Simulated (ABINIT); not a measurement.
# CdSe (Cadmoselite): a self-consistent loop beyond G0W0, cycle by cycle

Wanted: G0W0 and self-consistent gaps of CdSe (Cadmoselite), with the cost of the cycles.

Calculated with ABINIT 10.8.3; PBE and many-body steps on it, plane waves.

The database entry behind the starting cell differs from later determinations by our own check (inner coordinate of an old entry), so it need not match the best structure at ambient conditions.

### Step 1. The starting structure

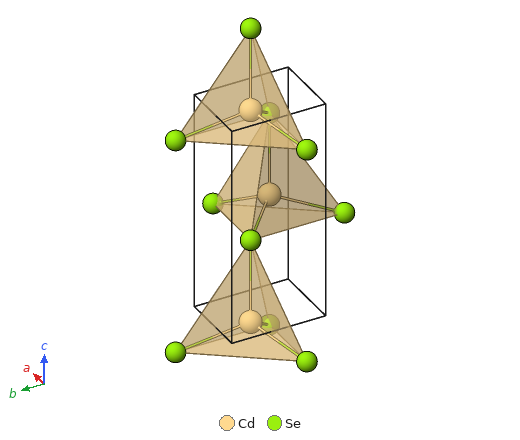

The cell as given, from a free direction (cadmium orange, selenium green). Some periodic images of atoms are drawn too.

The cell and positions come from the Crystallography Open Database and are kept as given unless a step says otherwise.

### Step 2. Empty states on the mesh, 3×3×2 mesh, 128 bands

This step: ABINIT 10.8.3; DFT, PBE, plane waves, norm-conserving pseudopotentials.

The sums over transitions need many empty states on a uniform mesh; this step solves for them.

run.abi

```
acell 3*1.0 Angstrom
rprim 
  4.300000000016 -0.000000000004 0.000000000000
  -2.150000000005 3.723909236288 0.000000000000
  0.000000000000 0.000000000000 7.020000000000
ntypat 2
znucl 48 34
natom 4
typat 1 1 2 2
xred 
  0.333333333333 0.666666666667 0.000000000000
  0.666666666667 0.333333333333 0.500000000000
  0.333333333333 0.666666666667 0.385000000000
  0.666666666667 0.333333333333 0.885000000000
pp_dirpath "pseudos"
pseudos "Cd.upf, Se.upf"
ecut 48
ngkpt 3 3 2
nshiftk 1
shiftk 0 0 0
kptopt 1
chksymbreak 0
iscf -2
irdden 1
istwfk *1
nband 128
nbdbuf 10
tolwfr 1e-09
nstep 60
prtvol 0
indata_prefix "in"
outdata_prefix "out"
tmpdata_prefix "tmp"
```

Started as:

```sh
> OMP_NUM_THREADS=1 mpirun -n 8 abinit run.abi > log
```

Numbers of over 12 decimals in the logs are rounded to 6 here.

The log of the run:

```text
.Version 10.8.3 of ABINIT. v10.8.2 released Aug 2026.

 Symmetries : space group P6_3 m c (#186); Bravais hP (primitive hexag.)
[... echo of the input left out ...]
== DATASET  1 ==================================================================
-   mpi_nproc: 8, omp_nthreads: 1 (-1 if OMP is not activated)
-    --> not optimal distribution: autoparal keyword recommended in input file <--

--- !DatasetInfo
iteration_state: {dtset: 1, }
dimensions: {natom: 4, nkpt: 6, mband: 128, nsppol: 1, nspinor: 1, nspden: 1, mpw: 12066, }
cutoff_energies: {ecut:  48.0, pawecutdg:  -1.0, }
[...]
1.53180    1.53180    1.55561    1.55561    1.58988    1.58988    1.60080    1.61686
   1.61686    1.62583    1.64011    1.64011    1.67214    1.72607    1.72612    1.73784
 prteigrs : prtvol=0 or 1, do not print more k-points.

== END DATASET(S) ==============================================================
================================================================================

 -outvars: echo values of variables after computation  --------
            nband         128
             nkpt           6
          spgroup         186
 [... the other variables as echoed above ...]

 Calculation completed.
```

Wall time 71 s (8 MPI ranks of Intel Xeon Platinum 8488C (Sapphire Rapids), shared host); peak memory 0.99 GiB; 9.4 min of CPU time.

Numbers from this step:

- gap: 0.7010 eV
- k of the valence top: 0, 0, 0
- k of the conduction bottom: 0, 0, 0
- least direct gap: 0.7010 eV
- k points computed: 6
- lowest point of the top converged band, above the valence top: 38.40 eV

On this mesh the gap is 0.701 eV.

The density comes from a self-consistent run that is not shown.

### Step 3. Screening, 3×3×2 mesh, 118 bands, screening to 106.1 eV

The RPA dielectric matrix is built and inverted for each q.

This step: RPA screening on PBE, plane waves, norm-conserving pseudopotentials.

Edit run.abi of step 2 so:

```diff
@@ -22,10 +22,11 @@
 chksymbreak 0
-iscf -2
-irdden 1
 istwfk *1
-nband 128
-nbdbuf 10
-tolwfr 1e-09
-nstep 60
-prtvol 0
+occopt 1
+irdwfk 1
+optdriver 3
+nband 118
+ecuteps 3.9
+inclvkb 2
+awtr 1
+symchi 1
 indata_prefix "in"
```

The log of the run:

```text
.Version 10.8.3 of ABINIT. v10.8.2 released Aug 2026.

 Symmetries : space group P6_3 m c (#186); Bravais hP (primitive hexag.)
[... echo of the input left out ...]
== DATASET  1 ==================================================================
-   mpi_nproc: 8, omp_nthreads: 1 (-1 if OMP is not activated)

--- !DatasetInfo
iteration_state: {dtset: 1, }
dimensions: {natom: 4, nkpt: 6, mband: 118, nsppol: 1, nspinor: 1, nspden: 1, mpw: 12066, }
cutoff_energies: {ecut:  48.0, pawecutdg:  -1.0, }
electrons: {nelect:   8.80000000E+01, charge:   0.00000000E+00, occopt:   1.00000000E+00, tsmear:   1.00000000E-02, }

 SCREENING: Calculation of the susceptibility and dielectric matrices

 Based on a program developped by R.W. Godby, V. Olevano, G. Onida, and L. Reining.
 Incorporated in ABINIT by V. Olevano, G.-M. Rignanese, and M. Torrent.
.Using double precision arithmetic ; gwpc =  8

[... cell and pseudopotentials left out ...]
--------------------------------------------------------------------------------

 ==== K-mesh for the wavefunctions ====
 Number of points in the irreducible wedge :     6
[... list of points left out ...]
 Together with 12 symmetry operations and time-reversal symmetry
 yields    18 points in the full Brillouin Zone.

 ==== Q-mesh for the screening function ====
 Number of points in the irreducible wedge :     6
[... list of points left out ...]
 Together with 12 symmetry operations and time-reversal symmetry
 yields    18 points in the full Brillouin Zone.

 setmesh: FFT mesh size selected  =    30x   30x   54
          total number of points  =        48600

 vcoul_init : cutoff-mode = AUXILIARY_FUNCTION
 q-points for optical limit:   1
     1)      0.000010    0.000020    0.000030

- screening: taking advantage of time-reversal symmetry
- Maximum band index for partially occupied states nbvw = 44
- Remaining bands to be divided among processors   nbcw = 74
- Number of bands treated by each node ~9

 Number of electrons calculated from density =   88.0000; Expected =   88.0000
 average of density, n =  0.116006
 r_s =    1.2720
 omega_plasma =   32.8546 [eV]

 calculating chi0 at frequencies [eV] :
  1    0.000000E+00    0.000000E+00
  2    0.000000E+00    3.285461E+01

--------------------------------------------------------------------------------
  q-point number  1        q = ( 0.000000, 0.000000, 0.000000) [r.l.u.]
--------------------------------------------------------------------------------
[... chi0 elements left out ...]
 For q-point:  0.000010 0.000020 0.000030
  dielectric constant =  45.1936
  dielectric constant without local fields =  47.4909

  Average fulfillment of the sum rule on Im[epsilon] for q-point    1 :     28.45  [%]
[... wings left out ...]
  q-point number  2        q = ( 0.333333, 0.000000, 0.000000) [r.l.u.]
--------------------------------------------------------------------------------
[... chi0 elements left out ...]
  Average fulfillment of the sum rule on Im[epsilon] for q-point    2 :     31.48  [%]

 [... 4 further q-points ...]
```

The job ended after 48 s (8 MPI ranks; peak memory 3.4 GiB; 6.4 min of CPU time).

Numbers from this step:

```
ε∞ with local fields, on this mesh, along the program's q direction : 45.19
the same without local fields                                       : 47.49
plasma frequency                                                    : 32.85 eV
plane waves in the screening matrix                                 : 287
```

Local fields lower ε∞ by 5 %. On a Γ-centred mesh this coarse the value itself is usually too large, while a short band sum pulls it down.

### Step 4. G0W0

The self-energy is evaluated for the states that the input lists, and the levels follow from it, in one-shot runs by the linearised quasiparticle equation.

This step: G0W0 on PBE, plane waves, norm-conserving pseudopotentials.

Edit run.abi of step 3 so:

```diff
@@ -25,8 +25,15 @@
 irdwfk 1
-optdriver 3
+optdriver 4
 nband 118
+gwcalctyp 0
+ecutsigx 48
+symsigma 1
+nkptgw 1
+kptgw 
+  0.0000000000 0.0000000000 0.0000000000
+bdgw 
+  43 46
 ecuteps 3.9
-inclvkb 2
-awtr 1
-symchi 1
+irdscr 1
+ppmodel 1
 indata_prefix "in"
```

The log of the run:

```text
.Version 10.8.3 of ABINIT. v10.8.2 released Aug 2026.

 Symmetries : space group P6_3 m c (#186); Bravais hP (primitive hexag.)
[... echo of the input left out ...]
== DATASET  1 ==================================================================
-   mpi_nproc: 8, omp_nthreads: 1 (-1 if OMP is not activated)

--- !DatasetInfo
iteration_state: {dtset: 1, }
dimensions: {natom: 4, nkpt: 6, mband: 118, nsppol: 1, nspinor: 1, nspden: 1, mpw: 12066, }
cutoff_energies: {ecut:  48.0, pawecutdg:  -1.0, }
electrons: {nelect:   8.80000000E+01, charge:   0.00000000E+00, occopt:   1.00000000E+00, tsmear:   1.00000000E-02, }

 SIGMA: Calculation of the GW corrections

 Based on a program developped by R.W. Godby, V. Olevano, G. Onida, and L. Reining.
 Incorporated in ABINIT by V. Olevano, G.-M. Rignanese, and M. Torrent.
.Using double precision arithmetic ; gwpc =  8

[... cell and pseudopotentials left out ...]
--------------------------------------------------------------------------------

 ==== K-mesh for the wavefunctions ====
 Number of points in the irreducible wedge :     6
[... list of points left out ...]
 Together with 12 symmetry operations and time-reversal symmetry
 yields    18 points in the full Brillouin Zone.

 ==== Q-mesh for screening function ====
 Number of points in the irreducible wedge :     6
[... list of points left out ...]
 Together with 12 symmetry operations and time-reversal symmetry
 yields    18 points in the full Brillouin Zone.

 vcoul_init : cutoff-mode = AUXILIARY_FUNCTION
 q-points for optical limit:   1
     1)      0.000010    0.000020    0.000030
 setmesh: FFT mesh size selected  =    45x   45x   90
          total number of points  =       182250

 Number of electrons calculated from density =   88.0000; Expected =   88.0000
 average of density, n =  0.116006
 r_s =    1.2720
 omega_plasma =   32.8546 [eV]

 === KS Band Gaps ===
  >>>> For spin  1
   Minimum direct gap =   0.7009 [eV], located at k-point      :   0.0000  0.0000  0.0000
   Fundamental gap    =   0.7009 [eV], Top of valence bands at :   0.0000  0.0000  0.0000
                                       Bottom of conduction at :   0.0000  0.0000  0.0000
 SIGMA fundamental parameters:
 PLASMON POLE MODEL  1
 number of plane-waves for SigmaX                12065
 number of plane-waves for SigmaC and W            287
 number of plane-waves for wavefunctions         12065
 number of bands                                   118
 number of independent spin polarizations            1
 number of spinorial components                      1
 number of k-points in IBZ                           6
 number of q-points in IBZ                           6
 number of symmetry operations                      12
 number of k-points in BZ                           18
 number of q-points in BZ                           18
 number of frequencies for dSigma/dE                 9
 frequency step for dSigma/dE [eV]                0.25
 number of omega for Sigma on real axis              0
 max omega for Sigma on real axis  [eV]           0.00
 zcut for avoiding poles [eV]                     0.10

 EPSILON^-1 parameters (SCR file):
 dimension of the eps^-1 matrix on file            287
 dimension of the eps^-1 matrix used               287
 number of plane-waves for wavefunctions         12065
 number of bands                                   118
 number of q-points in IBZ                           6
 number of frequencies                               2
 number of real frequencies                          1
 number of imag frequencies                          1

 matrix elements of self-energy operator (all in [eV])

 Perturbative Calculation

--- !SelfEnergy_ee
iteration_state: {dtset: 1, }
kpoint     : [   0.000,    0.000,    0.000, ]
spin       : 1
KS_gap     :    0.701
QP_gap     :    1.228
Delta_QP_KS:    0.527
data: !SigmaeeData |
     Band     E0 <VxcDFT>   SigX SigC(E0)      Z dSigC/dE  Sig(E)    E-E0       E
       43   4.863 -16.067 -18.597   2.526   0.795  -0.258 -16.070  -0.003   4.860
       44   4.863 -16.067 -18.597   2.526   0.795  -0.258 -16.070  -0.003   4.860
       45   5.564 -11.825  -8.023  -3.161   0.817  -0.224 -11.301   0.525   6.089
       46   6.985 -11.485  -7.233  -3.461   0.818  -0.223 -10.838   0.646   7.632

== END DATASET(S) ==============================================================
================================================================================

 -outvars: echo values of variables after computation  --------
           etotal      0.0000000000E+00
            nband         118
             nkpt           6
          spgroup         186
 [... the other variables as echoed above ...]

 Calculation completed.
```

It took 5.5 s on 8 MPI ranks; peak memory 2.3 GiB; 42 s of CPU time.

This step gave:

```yaml
g0w0_gap_on_the_points_computed: 1.229 eV
starting_gap_on_the_mesh: 0.7010 eV
k_of_the_valence_top: 0, 0, 0
k_of_the_conduction_bottom: 0, 0, 0
z_at_the_valence_top: 0.795
z_at_the_conduction_bottom: 0.817
least_direct_g0w0_gap_on_the_computed_points: 1.229 eV
```

The gap on the mesh goes from 0.70 eV to 1.23 eV, a correction of +0.53 eV.

### Step 5. evGW0, cycle 1

This step: evGW0 on PBE, plane waves, norm-conserving pseudopotentials.

Edit run.abi of step 4 so:

```diff
@@ -27,10 +27,20 @@
 nband 118
-gwcalctyp 0
+gwcalctyp 10
 ecutsigx 48
 symsigma 1
-nkptgw 1
+nkptgw 6
 kptgw 
   0.0000000000 0.0000000000 0.0000000000
+  0.3333333333 0.0000000000 0.0000000000
+  0.3333333333 0.3333333333 0.0000000000
+  0.0000000000 0.0000000000 0.5000000000
+  0.3333333333 0.0000000000 0.5000000000
+  0.3333333333 0.3333333333 0.5000000000
 bdgw 
-  43 46
+  29 52
+  29 52
+  29 52
+  29 52
+  29 52
+  29 52
 ecuteps 3.9
```

The log of the run:

```text
.Version 10.8.3 of ABINIT. v10.8.2 released Aug 2026.

 Symmetries : space group P6_3 m c (#186); Bravais hP (primitive hexag.)
[... echo of the input left out ...]
== DATASET  1 ==================================================================
-   mpi_nproc: 8, omp_nthreads: 1 (-1 if OMP is not activated)

--- !DatasetInfo
iteration_state: {dtset: 1, }
dimensions: {natom: 4, nkpt: 6, mband: 118, nsppol: 1, nspinor: 1, nspden: 1, mpw: 12066, }
cutoff_energies: {ecut:  48.0, pawecutdg:  -1.0, }
electrons: {nelect:   8.80000000E+01, charge:   0.00000000E+00, occopt:   1.00000000E+00, tsmear:   1.00000000E-02, }

 SIGMA: Calculation of the GW corrections

 Based on a program developped by R.W. Godby, V. Olevano, G. Onida, and L. Reining.
 Incorporated in ABINIT by V. Olevano, G.-M. Rignanese, and M. Torrent.
.Using double precision arithmetic ; gwpc =  8

[... cell and pseudopotentials left out ...]
--------------------------------------------------------------------------------

 ==== K-mesh for the wavefunctions ====
 Number of points in the irreducible wedge :     6
[... list of points left out ...]
 Together with 12 symmetry operations and time-reversal symmetry
 yields    18 points in the full Brillouin Zone.

 ==== Q-mesh for screening function ====
 Number of points in the irreducible wedge :     6
[... list of points left out ...]
 Together with 12 symmetry operations and time-reversal symmetry
 yields    18 points in the full Brillouin Zone.

 vcoul_init : cutoff-mode = AUXILIARY_FUNCTION
 q-points for optical limit:   1
     1)      0.000010    0.000020    0.000030
 setmesh: FFT mesh size selected  =    45x   45x   90
          total number of points  =       182250

 Number of electrons calculated from density =   88.0000; Expected =   88.0000
[...]
KS_gap     :    4.396
QP_gap     :    5.139
Delta_QP_KS:    0.742
data: !SigmaeeData |
     Band     E_DFT   <VxcDFT>   E(N-1)  <Hhartree>   SigX  SigC[E(N-1)]    Z     dSigC/dE  Sig[E(N)]  DeltaE  E(N)_pert E(N)_diago
[...]
--- !SelfEnergy_ee
iteration_state: {dtset: 1, }
kpoint     : [   0.333,    0.333,    0.500, ]
spin       : 1
KS_gap     :    4.856
QP_gap     :    5.653
Delta_QP_KS:    0.797
data: !SigmaeeData |
     Band     E_DFT   <VxcDFT>   E(N-1)  <Hhartree>   SigX  SigC[E(N-1)]    Z     dSigC/dE  Sig[E(N)]  DeltaE  E(N)_pert E(N)_diago
[...]
51    13.645   -11.358    13.645    25.003    -5.836    -4.482     0.800    -0.250   -10.526     0.832    14.477    14.685
       52    13.645   -11.358    13.645    25.003    -5.836    -4.482     0.800    -0.250   -10.526     0.832    14.477    14.685

 New Fermi energy :        2.039840E-01 Ha ,    5.550688E+00 eV

 === QP Band Gaps ===
  >>>> For spin  1
   Minimum direct gap =   1.3113 [eV], located at k-point      :   0.0000  0.0000  0.0000
   Fundamental gap    =   1.3113 [eV], Top of valence bands at :   0.0000  0.0000  0.0000
                                       Bottom of conduction at :   0.0000  0.0000  0.0000

 writing QP data on file : out_QPS

 Convergence of QP corrections
 >>>>> For spin  1 <<<<<
.  kptgw no:  1; Maximum DeltaE = (   0.000   0.000) for band index:  6
.  kptgw no:  2; Maximum DeltaE = (  -0.943  -0.000) for band index:  7
.  kptgw no:  3; Maximum DeltaE = (  -0.235  -0.000) for band index: 18
.  kptgw no:  4; Maximum DeltaE = (  -0.943   0.001) for band index:  7
.  kptgw no:  5; Maximum DeltaE = (  -0.939   0.003) for band index:  7
.  kptgw no:  6; Maximum DeltaE = (  -0.943   0.006) for band index:  7

== END DATASET(S) ==============================================================
================================================================================

 -outvars: echo values of variables after computation  --------
           etotal      0.0000000000E+00
            nband         118
             nkpt           6
          spgroup         186
 [... the other variables as echoed above ...]

 Calculation completed.
```

Run time: 1.7 min. Hardware: 8 MPI ranks; peak memory 6.8 GiB; 14 min of CPU time.

Numbers from this step:

* quasiparticle gap on the mesh: 1.311 eV
* gap of the density functional on the mesh: 0.7010 eV
* k of the valence top: 0, 0, 0
* k of the conduction bottom: 0, 0, 0
* Z at the valence top: 0.795
* Z at the conduction bottom: 0.817
* least direct quasiparticle gap on the computed points: 1.311 eV

Against G0W0 in ABINIT (3×3×2 mesh, 118 bands, screening to 106.1 eV, Godby-Needs plasmon pole), the gap moves by +0.082 eV. This first cycle still uses the starting levels; it takes the full correction, at all points of the mesh, and its linearised value is 1.203 eV, which differs from the one-shot value, so the two runs differ in points or set-up as well.

### Step 6. evGW0, cycle 2

The corrected levels of the last cycle go back in.

Edit run.abi of step 5 so:

```diff
@@ -48,2 +48,3 @@
 ppmodel 1
+irdqps 1
 indata_prefix "in"
```

The log of the run:

```text
.Version 10.8.3 of ABINIT. v10.8.2 released Aug 2026.

 Symmetries : space group P6_3 m c (#186); Bravais hP (primitive hexag.)
[... echo of the input left out ...]
== DATASET  1 ==================================================================
-   mpi_nproc: 8, omp_nthreads: 1 (-1 if OMP is not activated)

--- !DatasetInfo
iteration_state: {dtset: 1, }
dimensions: {natom: 4, nkpt: 6, mband: 118, nsppol: 1, nspinor: 1, nspden: 1, mpw: 12066, }
cutoff_energies: {ecut:  48.0, pawecutdg:  -1.0, }
[...]
.  kptgw no:  4; Maximum DeltaE = (   0.067   0.002) for band index: 17
.  kptgw no:  5; Maximum DeltaE = (  -0.049  -0.000) for band index: 24
.  kptgw no:  6; Maximum DeltaE = (  -0.054  -0.000) for band index: 24

== END DATASET(S) ==============================================================
================================================================================

 -outvars: echo values of variables after computation  --------
           etotal      0.0000000000E+00
            nband         118
             nkpt           6
          spgroup         186
 [... the other variables as echoed above ...]

 Calculation completed.
```

The job ended after 1.8 min (8 MPI ranks; peak memory 6.8 GiB).

Numbers from this step:

```
quasiparticle gap on the mesh                         : 1.286 eV
gap of the density functional on the mesh             : 0.7010 eV
k of the valence top                                  : 0, 0, 0
k of the conduction bottom                            : 0, 0, 0
least direct quasiparticle gap on the computed points : 1.286 eV
```

Against the cycle before, the gap moves by −0.025 eV.

[end of part 1 of 3]

[Paths, hosts, dates, memory and timing lines, banners, echoed tables and standing remarks are left out of the program output.]

[Logs are printed without paths, hosts, clocks, repeated set-up lines and the standing remarks that a program may print on its own settings, such as how far it seeks lower states.]

[Runs of the session that timed out or met a known fault of the program may be left out.]

[Hosts, paths, dates, database ids (printed as entryN), source tags and the programs' standing remarks are cut or masked in the printed files.]

[G0W0 gaps are taken among the corrected bands and points alone; a level outside them can change the order at an edge.]

[Where the unnamed code stands beside ABINIT at settings called matched, ABINIT's density can come from a denser mesh and the files from another edition; pairs whose starting gaps differed by over 0.03 eV were left out, so agreement reads better than it is.]
